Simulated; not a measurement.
# Moving the knobs of a GW run on TiNCl (layers cut from the bulk crystal)

Aim: change settings of a G0W0 run on TiNCl (layers cut from the bulk crystal) and see what moves.

Main program and level: unnamed code; G0W0 on PBEsol, plane waves, PAW; PAW set soft_1.

### 1. The starting structure

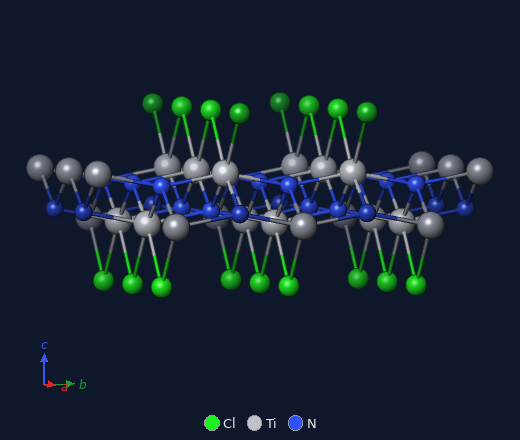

The cell as given, from the side, with the c axis up (chlorine green, titanium light grey, nitrogen blue). 2×2×1 cells are drawn. Some periodic images of atoms are drawn too.

The cell holds 6 atoms: 2 Cl, 2 Ti and 2 N. Cell: a = 3.213 Å, b = 3.902 Å, c = 33.500 Å, α = 90.0°, β = 90.0°, γ = 90.0°. It derives from TiNCl. Vacuum lies along c.

The structure was relaxed with PBEsol-D3(BJ). The runs that relaxed it are not among those shown. The Coulomb interaction is cut off across the vacuum.

### 2. The base run: 6×4×1 mesh, 232 empty bands, screening to 39 eV, PAW set soft_1 files

Now the one-shot GW correction: screening in the RPA, then the self-energy of the levels asked for. This step takes PAW set soft_1 files.

Contents of input.yaml:

```yaml
crystal:
  lattice:
    - [3.2132973075, 0.0, 0.0]
    - [0.0, 3.9022373204, 0.0]
    - [0.0, 0.0, 33.5]
  atoms:
    - { symbol: Cl, position: [0.0, 0.0, 0.4228414415] }
    - { symbol: Ti, position: [0.5, 0.0, 0.477159103] }
    - { symbol: "N", position: [0.5, 0.5, 0.4883901801] }
    - { symbol: "N", position: [0.0, 0.0, 0.5116098199] }
    - { symbol: Ti, position: [0.0, 0.5, 0.522840897] }
    - { symbol: Cl, position: [0.5, 0.5, 0.5771585585] }
  periodic: [true, true, false]
kpoints:
  mp_grid: { grid: [6, 4, 1] }
hamiltonian:
  xc: pbesol
  pseudopotentials: { kind: paw, paw: { folder: soft_1 }, xc_functional: pbe }
scf:
  occupations: { method: fixed }
gw:
  n_empty_bands: 232
  ecut_chi: 39.0
  qp_bands: [v2, c2]
  qp_kpoints: band_edges
  screening: { model: contour_deformation }
```

On the command line:

```
$ dft run input.yaml --threads 4 --pin off --max-ram 17510MiB --backend cpu --events-out ev --progress --plain --runs-dir out
```

Numbers of over 12 decimals in the logs are rounded to 6 here.

The program printed:

```text
Engine: dft, aarch64-unknown-linux-gnu
Pseudopotentials: kind: paw
Pseudopotential: Cl, paw, valence charge 7, recommended cutoff 420 eV (normal), soft_1/Cl.paw
Pseudopotential: Ti, paw, valence charge 12, recommended cutoff 420 eV (normal), soft_1/Ti.paw
Pseudopotential: N, paw, valence charge 5, recommended cutoff 420 eV (normal), soft_1/N.paw
Functional definition: PBEsol
  exchange = pbesol_x
  correlation = pbesol_c
Crystal: 6 atoms, lattice volume = 420.058 Å³
Basis set: ecut = 420 eV, 8329 PW (Γ)
Bands: 30, of which v1, the nominal top of the filled ones, is band 24 counted from 1 (23 counted from 0)
Symmetry: 8 space group operations
Space group: Pmmn (ITA 59), of the structure as read, at distance tolerance 7.5e-5 Å
k-points: 12 of 24
Non-local potential: Cl, projectors of the file, l = 0: 2, l = 1: 2, l = 2: 1
Non-local potential: Ti, projectors of the file, l = 0: 3, l = 1: 2, l = 2: 3, l = 3: 1
Non-local potential: N, projectors of the file, l = 0: 2, l = 1: 2, l = 2: 1
PAW form: soft (Blöchl's): semilocal exchange-correlation on the pseudo side does not see the compensation charge
PAW frozen core: Cl, regenerated for the run's functional, and the local potential with it (the file was generated under x = pbe(κ = 0.804, μ = 0.219515), c = pbe(β = 0.066725))
PAW frozen core: Ti, regenerated for the run's functional, and the local potential with it (the file was generated under x = pbe(κ = 0.804, μ = 0.219515), c = pbe(β = 0.066725))
PAW frozen core: N, regenerated for the run's functional, and the local potential with it (the file was generated under x = pbe(κ = 0.804, μ = 0.219515), c = pbe(β = 0.066725))
PAW one-centre angular grid: Cl, 110 points (default); XC on 64 Gauss nodes
PAW one-centre angular grid: Ti, 590 points (default); XC on 64 Gauss nodes
PAW one-centre angular grid: N, 110 points (default); XC on 64 Gauss nodes
Initial density: superposition of atomic densities (neutral atoms: chi_scale 0, normalization atom)
Initial wavefunctions: pseudopotential atomic-orbital guess
Functional: x = pbesol(κ = 0.804, μ = 0.123457), c = pbesol(β = 0.046)
SCF iter   1: F=—  HF=-7843.643743 eV  |F-HF|=—  |Δ(HF+E_count)|=         —  Δρ=7.56e-2  dr2=3.14e1  ethr=3.10e-3  ⟨swp⟩=8.1  Hψ=2054  notcnv=0  defer=46
preconditioner: auto → Resta (q_TF=auto, 1.901 Å⁻¹)  ε∞=2.1  [insulator: Δε(μ)=1.828 eV  Ē_g=9.675 eV  n_scr=42 (ndim 8)  ℏωp=10.2 eV  f_vac=0.749  ε∞_Penn≈2.1  vacuum switching on, ρ_ref=6.8e-3 e/Å³]
SCF iter   2: F=—  HF=-7840.368985 eV  |F-HF|=—  |Δ(HF+E_count)|=    3.27e0  Δρ=7.92e-2  dr2=2.83e1  ethr=3.10e-3  ⟨swp⟩=5.8  Hψ=1256  notcnv=0  defer=41
SCF iter   3: F=—  HF=-7836.555439 eV  |F-HF|=—  |Δ(HF+E_count)|=    3.81e0  Δρ=1.93e-2  dr2=1.87e0  ethr=3.10e-3  ⟨swp⟩=4.4  Hψ=1065  notcnv=0  defer=36
[...]
E_closure    = 0.000000  (closes the sum)
  Σ components = -7836.178687   (vs F -7836.178687, Δ=0.00e0)
--- Band table (eV; the first three rows and the last of 12) ---
  k-point 0: bands = [... 20 lower, -8.6410, -8.1443, -7.2740, -6.3765, -5.8405, -4.6114, -4.2680, -4.1056, ... 2 higher]
  k-point 1: bands = [... 20 lower, -8.3370, -8.1181, -7.9863, -7.7692, -4.8577, -4.6146, -4.6030, -4.1421, ... 2 higher]
  k-point 2: bands = [... 20 lower, -8.3567, -8.3567, -8.0250, -8.0250, -4.9283, -4.9283, -4.0425, -4.0425, ... 2 higher]
  k-point 11: bands = [... 20 lower, -8.9081, -8.9081, -8.5471, -8.5471, -4.3159, -4.3159, -4.1527, -4.1527, ... 2 higher]
--- G₀W₀: contour deformation, 7 samples at zero and on the imaginary axis and 1 off it, 24 q-points, 232 empty bands' worth ---
  eigenvalues of the whole cell's RPA ε∞ on this k-mesh (on a slab, of 1 + 4πα/V) = 1.1750, 2.8469, 9.2352; static W/v taken at q = 0 is 0.407397
  gw.qp_kpoints: band_edges: 4 of 12 stored k-points solved, in 1 pass; an edge of the gap read off the rows below is read off those points alone
    valence top: of the k-points left out ik 3 came nearest to being solved in a further pass, in band 24 (counted from 1, as in the quasiparticle table): it holds the edge there only if its correction is more favourable than any solved in that band by at least 1.028 eV; those differ by 0.749 eV
    conduction bottom: of the k-points left out ik 3 came nearest to being solved in a further pass, in band 25 (counted from 1, as in the quasiparticle table): it holds the edge there only if its correction is more favourable than any solved in that band by at least 0.744 eV; those differ by 0.098 eV
  `?` marks the rows in doubt; gw_qp.tsv's column doubts and the gw_qp event give each row's grounds
    ik  band        ε_KS         Σx   Σc(E_QP)       V_xc       Z   E_QP_lin       E_QP  E_QP is
     0    23     -7.2740   -21.3214     2.9313   -18.4230  0.6232    -7.2413    -7.2410  root
     0    24     -6.3765   -21.4503     2.4244   -19.5706  0.6196    -5.8716    -5.8318  root
     0    25     -5.8405   -13.4341    -5.2602   -20.6719  0.6096    -4.2855    -3.8629  root ?
     0    26     -4.6114   -13.5555    -6.1429   -21.6705  0.5945    -2.9907    -2.6394  root ?
     2    23     -8.0250   -21.1934     3.1732   -17.8161  0.6180    -8.2404    -8.2291  root
     2    24     -8.0250   -21.1934     3.1732   -17.8161  0.6180    -8.2404    -8.2291  root
     2    25     -4.9283   -13.0764    -5.8977   -20.8782  0.5976    -3.3992    -3.0242  root ?
     2    26     -4.9283   -13.0764    -5.8977   -20.8782  0.5976    -3.3992    -3.0242  root ?
     7    23     -7.8150   -20.9275     3.0180   -18.1422  0.6095    -7.5919    -7.5822  root
     7    24     -7.7039   -21.1943     3.1145   -18.2569  0.6101    -7.5329    -7.5268  root
     7    25     -4.9518   -13.5869    -5.4444   -20.9123  0.6027    -3.4384    -3.0707  root ?
     7    26     -4.7314   -13.2153    -5.8254   -20.9029  0.5971    -3.2247    -2.8692  root ?
    10    23     -7.7071   -20.8657     3.0435   -18.1197  0.6090    -7.4246    -7.4096  root
    10    24     -7.7071   -20.8657     3.0435   -18.1197  0.6090    -7.4246    -7.4096  root
    10    25     -4.7326   -13.4180    -5.6609   -20.9587  0.5984    -3.2066    -2.8527  root ?
    10    26     -4.7326   -13.4180    -5.6609   -20.9587  0.5984    -3.2066    -2.8527  root ?
[key lines of the parts left out:]
SCF converged after 13 iterations
Free energy (F): -7836.178687 eV
Fermi energy:    -6.376520 eV
```

The job ended after 2.6 min (4 threads of Arm Neoverse N1, shared host; peak memory 1.7 GiB).

Numbers from this step:

```yaml
bands_summed: 256
plane_waves_in_the_screening_matrix: 231
q_points_in_the_mesh: 24
g0w0_gap_on_the_mesh: 1.969 eV
k_of_the_valence_top: 0, 0, 0
k_of_the_conduction_bottom: 0, 0, 0
starting_gap_on_the_mesh: 0.5361 eV
z_at_the_valence_top: 0.6196
z_at_the_conduction_bottom: 0.6096
least_direct_g0w0_gap_on_the_computed_points: 1.969 eV
```

The gap on the mesh goes from 0.54 eV to 1.97 eV, a correction of +1.43 eV. The program marks an edge row as in doubt. Between the two edge states, bare exchange in place of the xc potential would open the gap by 9.12 eV, and correlation takes back 7.68 eV.

### 3. Variant: frequency model

Changes to input.yaml since step 2:

```diff
@@ -25,2 +25,2 @@
   qp_kpoints: band_edges
-  screening: { model: contour_deformation }
+  screening: { model: godby_needs }
```

The program printed:

```text
[...]
Crystal: 6 atoms, lattice volume = 420.058 Å³
Basis set: ecut = 420 eV, 8329 PW (Γ)
Bands: 30, of which v1, the nominal top of the filled ones, is band 24 counted from 1 (23 counted from 0)
[... 1 set-up line as in the run before ...]
[...]
k-points: 12 of 24
[...]
SCF iter   1: F=—  HF=-7843.643743 eV  |F-HF|=—  |Δ(HF+E_count)|=         —  Δρ=7.56e-2  dr2=3.14e1  ethr=3.10e-3  ⟨swp⟩=8.1  Hψ=2054  notcnv=0  defer=46
[...]
SCF iter  13: F=-7836.178687 eV  HF=-7836.178687 eV  |F-HF|=1.99e-9  |Δ(HF+E_count)|=   2.55e-8  Δρ=8.92e-7  dr2=2.78e-9  ethr=2.08e-10  ⟨swp⟩=2.3  Hψ=708  notcnv=0
SCF 1 converged in 13 iterations: F = -7836.178687 eV  dr2 = 2.78e-9
[...]
NSCF: frozen V_eff on 12 k-points
G₀W₀ screening: q 1/12
[... further progress lines ...]
SCF converged after 13 iterations
Free energy (F): -7836.178687 eV
[...]
Internal energy: -7836.178687 eV  (E = F + TS)
E sigma→0 (E₀):  -7836.178687 eV
Fermi energy:    -6.376520 eV
[...]
--- Band table (eV; the first three rows and the last of 12) ---
  k-point 0: bands = [... 20 lower, -8.6410, -8.1443, -7.2740, -6.3765, -5.8405, -4.6114, -4.2680, -4.1056, ... 2 higher]
  k-point 1: bands = [... 20 lower, -8.3370, -8.1181, -7.9863, -7.7692, -4.8577, -4.6146, -4.6030, -4.1421, ... 2 higher]
  k-point 2: bands = [... 20 lower, -8.3567, -8.3567, -8.0250, -8.0250, -4.9283, -4.9283, -4.0425, -4.0425, ... 2 higher]
  k-point 11: bands = [... 20 lower, -8.9081, -8.9081, -8.5471, -8.5471, -4.3159, -4.3159, -4.1527, -4.1527, ... 2 higher]
--- G₀W₀: ω_p = 31.2163 eV, 24 q-points, 232 empty bands' worth ---
[...]
GN-PPA: 360038/1298461 pairs with Re ω̃² < 0 across q-mesh
[...]
0    23     -7.2740   -21.3214     2.9786   -18.4230  0.7736    -7.1938    -7.1937  root
     0    24     -6.3765   -21.4503     2.5372   -19.5706  0.7630    -5.7223    -5.7190  root
     0    25     -5.8405   -13.4341    -5.4112   -20.6719  0.7595    -3.9737    -4.0139  root
     0    26     -4.6114   -13.5555    -6.1472   -21.6705  0.7504    -2.6011    -2.6437  root
     2    23     -8.0250   -21.1934     3.1335   -17.8161  0.7780    -8.2694    -8.2689  root
     2    24     -8.0250   -21.1934     3.1335   -17.8161  0.7780    -8.2694    -8.2689  root
     2    25     -4.9283   -13.0764    -5.9605   -20.8782  0.7528    -3.0418    -3.0870  root
     2    26     -4.9283   -13.0764    -5.9605   -20.8782  0.7528    -3.0418    -3.0870  root
[...]
10    23     -7.7071   -20.8657     3.1009   -18.1197  0.7588    -7.3535    -7.3522  root
    10    24     -7.7071   -20.8657     3.1009   -18.1197  0.7588    -7.3535    -7.3522  root
    10    25     -4.7326   -13.4180    -5.6944   -20.9587  0.7546    -2.8432    -2.8862  root
    10    26     -4.7326   -13.4180    -5.6944   -20.9587  0.7546    -2.8432    -2.8862  root
```

The job ended after 2.6 min (4 threads; peak memory 1.7 GiB).

The G0W0 gap on the mesh is 1.705 eV.

Against the base:

```
        setting                 base       variant
frequency model  contour deformation  plasmon pole
```

```
                                    quantity  variant   base
                    starting gap on the mesh    0.536  0.536
                        G0W0 gap on the mesh    1.705  1.969
least direct G0W0 gap on the computed points    1.705  1.969
                        Z at the valence top    0.763  0.620
                  Z at the conduction bottom    0.760  0.610
```

### 4. Summary of results

```yaml
base: 1.97 eV, 2.6 min
frequency_model: 1.71 eV, 2.6 min
```

**Reading.** Frequency model: the gap moves by −0.26 eV. All runs here use a coarse mesh and modest cutoffs; they test settings and are not final values. Mesh or cutoff lie under what a gap needs, so these runs test behaviour and cost; their gaps are not to be quoted. The mesh in the plane is coarse for a sheet; gap and any exciton binding can still move on denser ones. The program marks a band-edge row as in doubt, so the gap is less sure than its digits.

[Paths, hosts, dates, memory and timing lines, banners, echoed tables and standing remarks are left out of the program output.]

[Logs are printed without paths, hosts, clocks, repeated set-up lines and the standing remarks that a program may print on its own settings, such as how far it seeks lower states.]

[Runs of the session that timed out or met a known fault of the program may be left out.]

[Cells called generated may have been cut or substituted from an entry of the Crystallography Open Database or the Materials Project.]

[Hosts, paths, dates, database ids (printed as entryN), source tags and the programs' standing remarks are cut or masked in the printed files.]
